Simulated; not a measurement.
## AlP (F-43m): free strain along [-110] against strain, fitted and tested on a withheld row

The database entry behind the starting cell differs from later determinations by our own check (0.1 to 0.3 % short, probably kX units), so it need not match the best structure at ambient conditions.

System: AlP (F-43m), 1 Al and 1 P in the cell. From the study “AlP (F-43m) under uniaxial strain along [110]”.

Method: DFT LDA, scalar-relativistic, plane waves, PAW; PAW set soft_1. Settings shared by all rows: cutoff 420 eV. The PAW files were made for PBE; the program adapts parts of them to the functional of the run, but their partial waves stay those of PBE, an approximation that was not tested in this session. Only the zone centre was solved, so an instability at another wavevector cannot show here.

Stress is positive in compression; energies are extrapolated to zero smearing, and E0 is that at rest; the edges not held and the atoms are relaxed in each cell.

Results; the value marked ? is withheld:

```tsv
strain (%)	free strain along [-110] (%)
-4	0.1405
-3	0.0989
-2	0.0611
-1	0.0275
0	0.0000
1	-0.0265
2	-0.0461
3	-0.0608
4	?
```

Q: Fit the rows given and predict the free strain along [-110] at strain = 4 %.

**Law.** A free edge answers a strain in proportion at first, so a cubic holds the ratio and its change. In symbols, y = c0 + c1 x + c2 x² + c3 x³, both in %, with free strain along [-110] in %.

**Fit.** Least squares on 8 rows gives c0 = -0.0012318, c1 = -0.026912, c2 = 0.0022427 and c3 = 2.9293e-5.

```tsv
strain (%)	computed	fit	computed − fit
-4	0.1405	0.14042	0.00008
-3	0.0989	0.09890	0.00000
-2	0.0611	0.06133	-0.00023
-1	0.0275	0.02789	-0.00039
0	0.0000	-0.00123	0.00123
1	-0.0265	-0.02587	-0.00063
2	-0.0461	-0.04585	-0.00025
3	-0.0608	-0.06099	0.00019
```

At zero strain the ratio is −c1 = 0.0269, the Poisson ratio for this pair of directions.

**Prediction.** At strain = 4 % the law predicts -0.07112 %. The computed value is -0.0703 %, 0.00082 above the prediction (1.2 % of it). The row lies beyond the fitted rows, so this is an extrapolation. The miss is 1.6 times the rms residual of the fit, 0.00053.

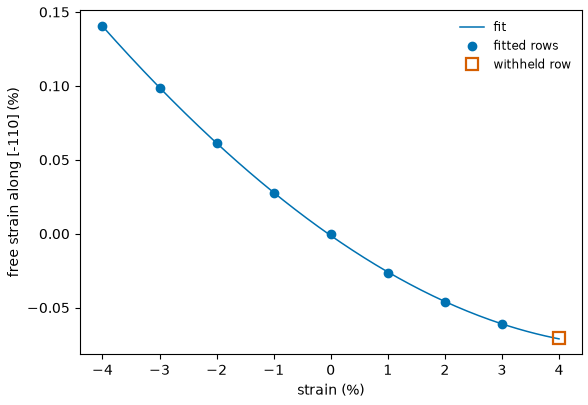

The rows, the fitted law and the withheld row.

Wall times in the study that this comes from, which may hold more runs than are used here (LDA, AlP, 2 atoms, cutoff 420 eV), all on 4 threads of Arm Neoverse V2, shared host:

| run | k-mesh | runs | wall time |
| --- | --- | --- | --- |
| cell relaxation | 8×8×8 | 1 | 1.4 s |
| cell relaxation | 12×12×12 | 9 | 1.8 to 12 s each |
| DFPT phonons | 12×12×12 | 9 | 13 to 16 s each |

[Logs are printed without paths, hosts, clocks, repeated set-up lines and the standing remarks that a program may print on its own settings, such as how far it seeks lower states.]

[Hosts, paths, dates, database ids (printed as entryN), source tags and the programs' standing remarks are cut or masked in the printed files.]
